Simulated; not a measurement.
# Optical spectrum of CaH2O2 (model structure), level by level

Aim: to see which settings the spectrum of CaH2O2 (model structure) depends on, and what each costs. The cell was made here by substitution or stacking, whether or not such a phase is known.

Main program and level: unnamed code; DFT, PBE, plane-wave PAW, default files, scalar-relativistic, independent-particle optical response without local fields.

**1. The starting structure**

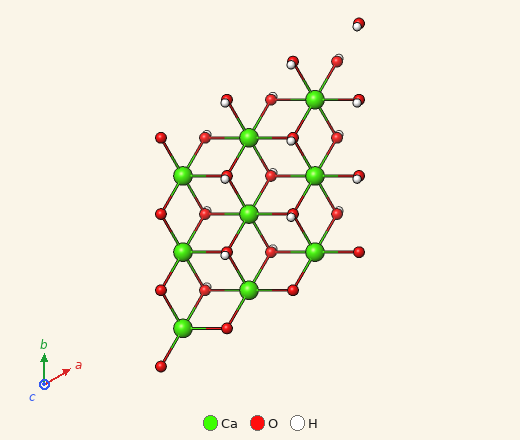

The cell as given, from above (calcium green, oxygen red, hydrogen white). 3×3×1 cells are drawn. Some periodic images of atoms are drawn too.

The cell holds 5 atoms: 1 Ca, 2 O and 2 H. Cell: a = 3.444 Å, b = 3.444 Å, c = 32.502 Å, α = 90.0°, β = 90.0°, γ = 60.0°. All Mg replaced by Ca in a single layer of MgH2O2. Vacuum lies along c. The height across the vacuum is the one that the program set for its solve, not the one typed.

**2. Relaxation**

Spectra hang on bond lengths, so the cell is first brought to its minimum.

This step: DFT, PBE, plane-wave PAW, default files, scalar-relativistic, relaxation.

input.yaml

```yaml
crystal:
  lattice:
    - [3.44400597, 0.0, 0.0]
    - [1.72200299, 2.98259666, 0.0]
    - [0.0, 0.0, 19.9770838]
  atoms:
    - { symbol: Ca, position: [0.3333, 0.3333, 0.5] }
    - { symbol: O, position: [0.0, 0.0, 0.55723779] }
    - { symbol: O, position: [0.6666, 0.6666, 0.44276221] }
    - { symbol: H, position: [0.9717, 0.9717, 0.60890099] }
    - { symbol: H, position: [0.6949, 0.6949, 0.39109901] }
  periodic: [true, true, false]
kpoints:
  mp_grid: { grid: [9, 9, 1] }
scf:
  occupations: { method: fermi_dirac, width: 0.05 }
hamiltonian:
  xc: pbe
  pseudopotentials: { kind: paw }
output:
  forces: true
  stress: true
relax:
  f_tol: 0.02
  max_steps: 50
  cell: {}
```

Command:

```sh
$ dft run input.yaml --threads 4 --pin off --max-ram 8192MiB --backend cpu --events-out ev --progress --plain --runs-dir out
```

Numbers of over 12 decimals in the logs are rounded to 6 here.

Log:

```text
[...]
cell:  # Å, volume = 370.8076 Å³
    - [3.629492, -0.000107475, 0]
    - [1.814653, 3.143286, 0]
    - [0, 0, 32.502097]
  atoms:
    - { symbol: Ca, position: [0.333300, 0.333300, 0.307320] }
    - { symbol: O, position: [-3.895819920226402e-5, -3.895819920226391e-5, 0.342191] }
    - { symbol: O, position: [0.666639, 0.666639, 0.272449] }
    - { symbol: H, position: [0.999964, 0.999964, 0.371933] }
    - { symbol: H, position: [0.666636, 0.666636, 0.242707] }
[key lines of the parts left out:]
SCF converged after 6 iterations
Free energy (F): -2987.861170 eV
Fermi energy:    -3.025150 eV
P = ½ c Tr σ = 0.0216 N/m
```

Elapsed: 14 s, on 4 threads of Intel Xeon Platinum 8375C at 2.90GHz (Ice Lake), shared host; peak memory 0.78 GiB.

With the open boundary the program solves in a cell lengthened to 32.5 Å along the normal; volumes below are of that cell.

The steps of the relaxation:

```
step  energy less that of the first step (eV)  largest force component (eV/Å)  volume (Å³)
   1                                   0.0000                          3.4733       333.86
   2                                  -0.3607                          1.1156       354.12
   3                                  -0.3867                          0.4600       366.00
   4                                  -0.3974                          0.0391       365.18
   5                                  -0.3986                          0.0011       365.10
  6*                                  -0.4313                          0.0057       365.10
   7                                  -0.4310                          0.0319       369.99
   8                                  -0.4305                          0.0015       370.81
  9*                                  -0.4340                          0.0009       370.81
```

Relaxation steps marked * repeat the geometry before them on a plane-wave basis chosen anew for their cell, so energy and pressure can jump there.

Forces are held to the 4 operations that the run works with; a distortion that breaks them can't arise in this run.

```
cell as run  before  after  change
      a (Å)   3.444  3.629  +5.4 %
      b (Å)   3.444  3.629  +5.4 %
```

The atoms that moved most (Å, along periodic axes as changes of fractional coordinates times the final cell, across vacuum about the mean position):

```
atom      dx      dy      dz  length
  H4   0.154   0.089  -0.075   0.193
  H5  -0.154  -0.089   0.075   0.193
  O2   0.000   0.000  -0.010   0.010
  O3   0.000   0.000   0.010   0.010
```

Final coordinates:

```cif
data_structure
_symmetry_space_group_name_H-M 'P 1'
_symmetry_Int_Tables_number 1
_cell_length_a 3.6295
_cell_length_b 3.6295
_cell_length_c 32.5021
_cell_angle_alpha 90.000
_cell_angle_beta 90.000
_cell_angle_gamma 60.003
_cell_volume 370.81
loop_
_atom_site_label
_atom_site_type_symbol
_atom_site_fract_x
_atom_site_fract_y
_atom_site_fract_z
_atom_site_occupancy
Ca1 Ca 0.33330 0.33330 0.30732 1
O2 O 0.99996 0.99996 0.34219 1
O3 O 0.66664 0.66664 0.27245 1
H4 H 0.99996 0.99996 0.37193 1
H5 H 0.66664 0.66664 0.24271 1
```

The relaxation ends with a largest force component of 8.7e-4 eV/Å.

**3. Spectrum**

With the density converged, the vertical transitions are summed over the zone.

This step: DFT, PBE, plane-wave PAW, default files, scalar-relativistic, independent-particle optical response without local fields.

input.yaml

```yaml
crystal:
  lattice:
    - [3.6294924128, -0.0001074754, 0.0]
    - [1.8146531353, 3.143286367, 0.0]
    - [0.0, 0.0, 19.2]
  atoms:
    - { symbol: Ca, position: [0.3333, 0.3333, 0.5] }
    - { symbol: O, position: [-3.89582e-05, -3.89582e-05, 0.5590301059] }
    - { symbol: O, position: [0.6666389582, 0.6666389582, 0.4409698941] }
    - { symbol: H, position: [0.9999637569, 0.9999637569, 0.6093774166] }
    - { symbol: H, position: [0.6666362431, 0.6666362431, 0.3906225834] }
kpoints:
  mp_grid: { grid: [8, 8, 1] }
scf:
  occupations: { method: fixed }
hamiltonian:
  xc: pbe
  pseudopotentials: { kind: paw }
output:
  optics:
    e_range: [0, 15]
    de: 0.05
    sigma: 0.05
    nscf_kmesh: { grid: [12, 12, 1] }
    bands: { spectra_wanted_up_to: 15 }
```

Log:

```text
[...]
Crystal: 5 atoms, lattice volume = 219.048 Å³
Basis set: ecut = 420 eV, 4205 PW (Γ)
Bands: 17, of which v1, the nominal top of the filled ones, is band 12 counted from 1 (11 counted from 0)
[...]
k-points: 21 of 64
[...]
SCF 1 converged in 10 iterations: F = -2987.861409 eV  dr2 = 1.17e-13
[...]
SCF converged after 10 iterations
Free energy (F): -2987.861409 eV
[...]
Fermi energy:    -3.021825 eV
[...]
(head of the table of spectra)
# eps_inf(xx yy zz) = 1.447803 1.447805 1.430399
# eps_inf_bands = all
# eps_inf_summed_bands(xx yy zz) = 1.409749 1.409752 1.403001
# eps_inf_completed(xx yy zz) = 1.447803 1.447805 1.430399
# k_sum = mesh_cells
# eps2_relative_error = 0.0006
# eps_inf_relative_error = 0.0051
# f_sum_n_eff(xx yy zz) = 11.764068 11.762890 13.935824 of n_electrons = 24.000000
# f_sum_n_eff_momentum_only(xx yy zz) = 11.469290 11.468610 13.658448
# n_bands = 53
# n_bands_set_by = photon_energy
# valid_up_to_ev = 20.320114
# evaluated_top_ev = 59.450000
# all_electron_strengths = true
# band_completion = completed
# lanczos_steps = 9
# wanted_up_to_ev = 15.000000
# change_inside_cells = 0.0010 (estimated)
```

Elapsed: 15 s, on 4 threads; peak memory 1.2 GiB; 57 s of CPU time.

This step gave:

* static polarisability along x: 0.6842 Å
* onset (0.5 % absorbance, or the direct gap if higher): 3.719 eV
* strongest absorbance peak: 10.74 eV
* peak absorbance: 10.75 %
* least direct gap on the mesh: 3.716 eV
* bands summed: 53
* spectra valid up to: 20.32 eV
* program's estimate of the k-sum error in Im epsilon: 0.06 %
* electrons in the f-sum: 11.76

The absorbance of the free sheet, E ∥ x or y has structure finer than the step of the table below, so its rows give means over 0.5 eV, whole bins alone (the curve runs from 0 to 15 eV). Peaks (eV: height): 7.30: 5.85, 7.90: 5.68, 10.20: 10.7, 10.75: 10.7, 11.85: 5.37, 13.25: 4.37, 14.35: 5.81.

Absorbance of the free sheet, E ∥ x or y against photon energy; means over each step:

```
photon energy (eV)  absorbance of the free sheet, E ∥ x or y (%)
               3.0                                             0
               3.5                                        0.0753
               4.0                                         0.811
               4.5                                         0.608
               5.0                                         0.749
               5.5                                         0.973
               6.0                                         0.858
               6.5                                          1.21
               7.0                                          3.17
               7.5                                          4.70
               8.0                                          4.97
               8.5                                          3.78
               9.0                                          3.43
               9.5                                          4.96
              10.0                                          7.20
              10.5                                          9.23
              11.0                                          5.49
              11.5                                          3.85
              12.0                                          3.97
              12.5                                          2.98
              13.0                                          3.24
              13.5                                          3.51
              14.0                                          4.35
              14.5                                          4.15
```

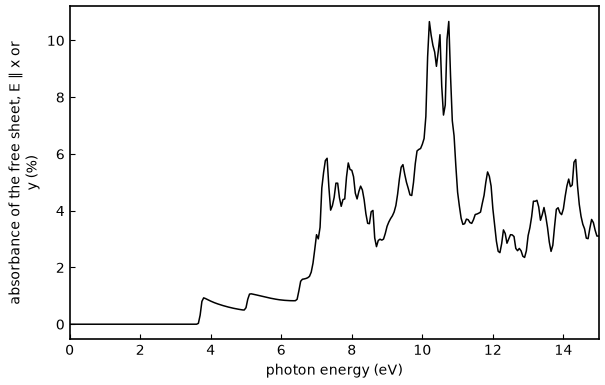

Absorbance of the free sheet, E ∥ x or y, plotted against photon energy.

**4. Coarser mesh, 9×9×1**

A change of the response mesh tests the sum over the zone.

Edit input.yaml of step 3 so:

```diff
@@ -23,3 +23,3 @@
     sigma: 0.05
-    nscf_kmesh: { grid: [12, 12, 1] }
+    nscf_kmesh: { grid: [9, 9, 1] }
     bands: { spectra_wanted_up_to: 15 }
```

Log:

```text
[...]
Crystal: 5 atoms, lattice volume = 219.048 Å³
Basis set: ecut = 420 eV, 4205 PW (Γ)
Bands: 17, of which v1, the nominal top of the filled ones, is band 12 counted from 1 (11 counted from 0)
[...]
k-points: 21 of 64
[...]
SCF 1 converged in 10 iterations: F = -2987.861409 eV  dr2 = 1.17e-13
[...]
SCF converged after 10 iterations
Free energy (F): -2987.861409 eV
[...]
Fermi energy:    -3.021825 eV
[...]
(head of the table of spectra)
# eps_inf(xx yy zz) = 1.448061 1.448060 1.430588
# eps_inf_bands = all
# eps_inf_summed_bands(xx yy zz) = 1.409736 1.409737 1.403005
# eps_inf_completed(xx yy zz) = 1.448061 1.448060 1.430588
# k_sum = mesh_cells
# eps2_relative_error = 0.0010
# eps_inf_relative_error = 0.0055
# f_sum_n_eff(xx yy zz) = 11.767043 11.766560 13.937953 of n_electrons = 24.000000
# f_sum_n_eff_momentum_only(xx yy zz) = 11.470325 11.469587 13.660528
# n_bands = 53
# n_bands_set_by = photon_energy
# valid_up_to_ev = 20.339581
# evaluated_top_ev = 59.450000
# all_electron_strengths = true
# band_completion = completed
# lanczos_steps = 9
# wanted_up_to_ev = 15.000000
# change_inside_cells = 0.0012 (estimated)
```

Run time: 11 s. Hardware: 4 threads; peak memory 1 GiB.

Numbers from this step:

| Item | Value |
| --- | --- |
| static polarisability along x | 0.6846 Å |
| peak absorbance | 10.74 % |
| spectra valid up to | 20.34 eV |
| program's estimate of the k-sum error in Im epsilon | 0.1 % |
| electrons in the f-sum | 11.77 |

The absorbance of the free sheet has structure finer than the step of the table below, so its rows give means over 1 eV, whole bins alone (the curve runs from 0 to 15 eV). Peaks (eV: height): base run 7.3: 5.85, 7.9: 5.68, 10.2: 10.7, 10.8: 10.7, 11.8: 5.37, 13.2: 4.37, 14.3: 5.81; coarser mesh, 9×9×1 7.3: 5.85, 7.9: 5.69, 10.2: 10.7, 10.8: 10.7, 11.8: 5.33, 13.2: 4.36, 14.3: 5.80.

The runs together. The absorbance of the free sheet by photon energy; means over each step:

```
photon energy (eV)  base run (%)  coarser mesh, 9×9×1 (%)
                 3             0                        0
                 4         0.605                    0.605
                 5         0.769                    0.769
                 6         0.882                    0.881
                 7          3.17                     3.17
                 8          4.67                     4.67
                 9          3.84                     3.84
                10          7.22                     7.21
                11          5.86                     5.86
                12          3.77                     3.77
                13          3.33                     3.33
                14          4.19                     4.19
```

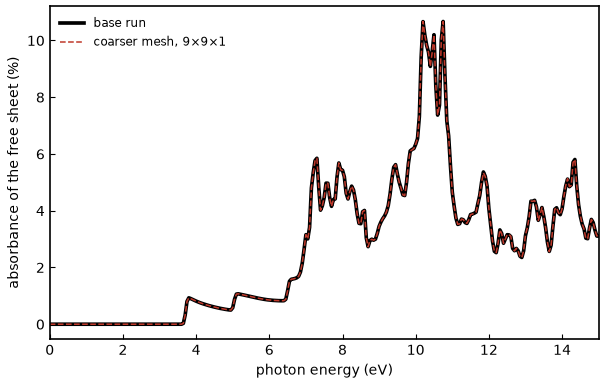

Absorbance of the free sheet against photon energy.

The static polarisability hardly moves (0.6842 to 0.6846 Å), the least direct gap stays at 3.72 eV, the onset stays at 3.72 eV and the strongest peak stays at 10.7 eV, in 73 % of the base run's time.

**5. Functional LDA**

The cell stays as it is, so only the potential changes with the functional.

This step: DFT, LDA, plane-wave PAW, default files, scalar-relativistic, independent-particle optical response without local fields.

Edit input.yaml of step 4 so:

```diff
@@ -16,3 +16,3 @@
 hamiltonian:
-  xc: pbe
+  xc: lda
   pseudopotentials: { kind: paw }
@@ -23,3 +23,3 @@
     sigma: 0.05
-    nscf_kmesh: { grid: [9, 9, 1] }
+    nscf_kmesh: { grid: [12, 12, 1] }
     bands: { spectra_wanted_up_to: 15 }
```

Log:

```text
[...]
Crystal: 5 atoms, lattice volume = 219.048 Å³
Basis set: ecut = 420 eV, 4205 PW (Γ)
Bands: 17, of which v1, the nominal top of the filled ones, is band 12 counted from 1 (11 counted from 0)
[...]
k-points: 21 of 64
[...]
SCF 1 converged in 9 iterations: F = -2918.635389 eV  dr2 = 4.46e-13
[...]
SCF converged after 9 iterations
Free energy (F): -2918.635389 eV
[...]
Fermi energy:    -3.261491 eV
[...]
(head of the table of spectra)
# eps_inf(xx yy zz) = 1.474089 1.474094 1.440140
# eps_inf_bands = all
# eps_inf_summed_bands(xx yy zz) = 1.437317 1.437323 1.413601
# eps_inf_completed(xx yy zz) = 1.474089 1.474094 1.440140
# k_sum = mesh_cells
# eps2_relative_error = 0.0006
# eps_inf_relative_error = 0.0050
# f_sum_n_eff(xx yy zz) = 11.924600 11.923561 14.010797 of n_electrons = 24.000000
# f_sum_n_eff_momentum_only(xx yy zz) = 11.704998 11.704313 13.782016
# n_bands = 53
# n_bands_set_by = photon_energy
# valid_up_to_ev = 20.527185
# evaluated_top_ev = 58.800000
# all_electron_strengths = true
# band_completion = completed
# lanczos_steps = 9
# wanted_up_to_ev = 15.000000
# change_inside_cells = 0.0009 (estimated)
```

The job ended after 15 s (4 threads; peak memory 1.2 GiB; 57 s of CPU time).

Numbers from this step:

| Item | Value |
| --- | --- |
| static polarisability along x | 0.7244 Å |
| onset (0.5 % absorbance, or the direct gap if higher) | 3.740 eV |
| strongest absorbance peak | 10.26 eV |
| peak absorbance | 11.11 % |
| least direct gap on the mesh | 3.740 eV |
| spectra valid up to | 20.53 eV |
| program's estimate of the k-sum error in Im epsilon | 0.06 % |
| electrons in the f-sum | 11.92 |

The absorbance of the free sheet has structure finer than the step of the table below, so its rows give means over 0.5 eV, whole bins alone (the curve runs from 0 to 15 eV). Peaks (eV: height): base run 7.30: 5.85, 7.90: 5.68, 10.20: 10.7, 10.75: 10.7, 11.85: 5.37, 13.25: 4.37, 14.35: 5.81; functional LDA 7.10: 5.58, 7.75: 7.37, 10.25: 11.1, 10.75: 10.4, 11.75: 5.57, 13.25: 4.76, 14.25: 5.75.

The runs together. Table of absorbance of the free sheet by photon energy; means over each step:

```
photon energy (eV)  base run (%)  functional LDA (%)
               3.0             0                   0
               3.5        0.0753              0.0514
               4.0         0.811               0.982
               4.5         0.608               0.776
               5.0         0.749               0.748
               5.5         0.973                1.29
               6.0         0.858                1.14
               6.5          1.21                1.50
               7.0          3.17                4.39
               7.5          4.70                4.88
               8.0          4.97                5.10
               8.5          3.78                3.42
               9.0          3.43                3.35
               9.5          4.96                5.09
              10.0          7.20                7.14
              10.5          9.23                9.76
              11.0          5.49                5.85
              11.5          3.85                4.45
              12.0          3.97                3.62
              12.5          2.98                2.61
              13.0          3.24                3.77
              13.5          3.51                3.81
              14.0          4.35                4.62
              14.5          4.15                3.74
```

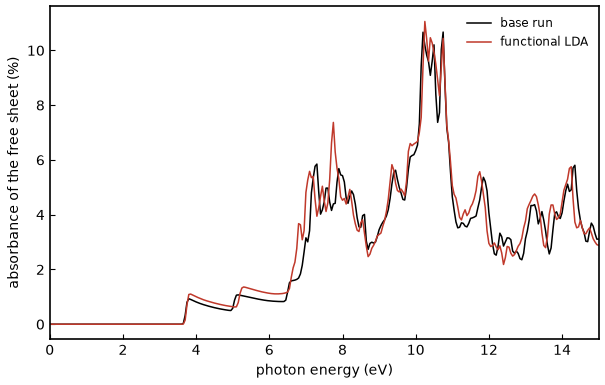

Absorbance of the free sheet against photon energy.

The static polarisability goes from 0.684 to 0.724 Å, the least direct gap goes from 3.72 to 3.74 eV, the onset goes from 3.72 to 3.74 eV and the strongest peak goes from 10.7 to 10.3 eV, at about the same cost.

**6. Cost and result**

Times are for 4 threads of Intel Xeon Platinum 8375C at 2.90GHz (Ice Lake), shared host. Results by setting:

```
no.                  run  static polarisability along x (Å)  strongest absorbance peak (eV)  least direct gap on the mesh (eV)  time  memory (GiB)
  1             spectrum                             0.6842                           10.74                              3.716  15 s           1.2
  2  coarser mesh, 9×9×1                             0.6846                           10.74                              3.716  11 s           1.0
  3       functional LDA                             0.7244                           10.26                              3.740  15 s           1.2
```

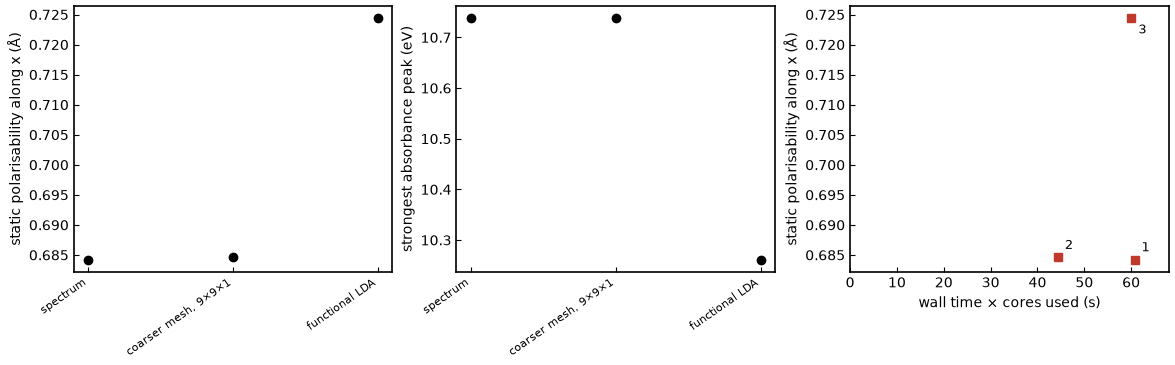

The series as plots; the last panel sets the first result against cost, with the runs numbered as in the table.

**7. Results**

```
static polarisability along x                         : 0.684 Å
onset (0.5 % absorbance, or the direct gap if higher) : 3.72 eV
strongest absorbance peak                             : 10.7 eV
peak absorbance                                       : 10.7 %
```

What this shows: The static polarisability moves most in “functional LDA” (+6 %). It changes by under 1 % in “coarser mesh, 9×9×1”. In the base run the highest peak of the absorbance is 10.7 % of normally incident light, at 10.74 eV (E ∥ x, up to 15 eV). Across the runs of step 6 the static polarisability along x runs from 0.684 Å (spectrum) to 0.724 Å (functional LDA). Excitons and phonon-assisted transitions are missing, and so are local fields; PBE gaps are as a rule too small, which pulls the onset down and the polarisability up. In the base run ε includes the program's bounded estimate of what the bands above those summed add. In the base run the cell is 19.2 Å high, and the in-plane polarisability is (ε − 1) times that height over 4π; a run in another cell uses its own height.

[Logs are printed without paths, hosts, clocks, repeated set-up lines and the standing remarks that a program may print on its own settings, such as how far it seeks lower states.]

[Hosts, paths, dates, database ids (printed as entryN), source tags and the programs' standing remarks are cut or masked in the printed files.]
